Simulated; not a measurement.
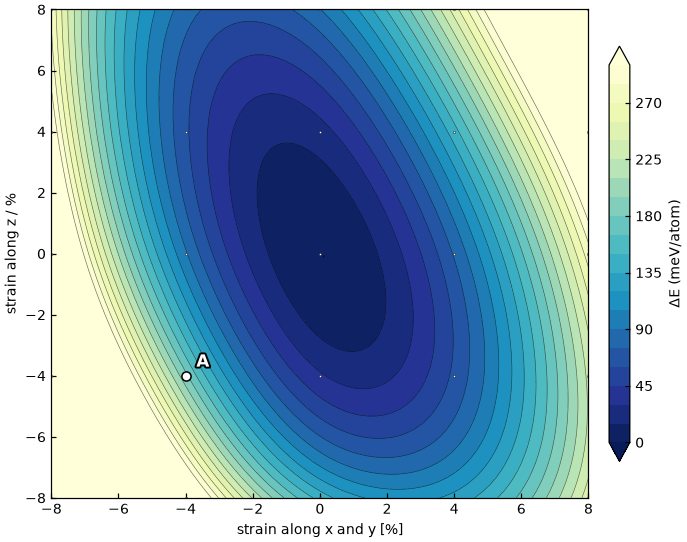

Ta₂Si (I4/mcm, No. 140; 6 atoms in the cell). The cell is strained homogeneously, by one strain along x and y and another along z, with fractional coordinates fixed (x along [1 0 0], z along [0 0 1] of the conventional cell). Coordinates scanned: (1) strain along x and y; (2) strain along z. The grid has 5 × 5 points. Points are written as (first, second). Energies: meV/atom, counted from the lowest grid point. These are results of DFT PBEsol, scalar-relativistic, plane waves, PAW, not measurements. Settings: cutoff 420 eV, k-mesh 12×12×12, gaussian smearing 0.15 eV, no spin polarisation.

In the figure: filled contours, dots at the grid points, one colour for all values above the top of the scale, the point A. Between grid points the surface is interpolated.

Q: Is A at rest? If not, where is it pushed?

A: A, at (−4 %, −4 %), is not a stationary point. The computed force is 65 meV/atom for each 1 % towards larger values of strain along x and y and 32 meV/atom for each 1 % towards larger values of strain along z.
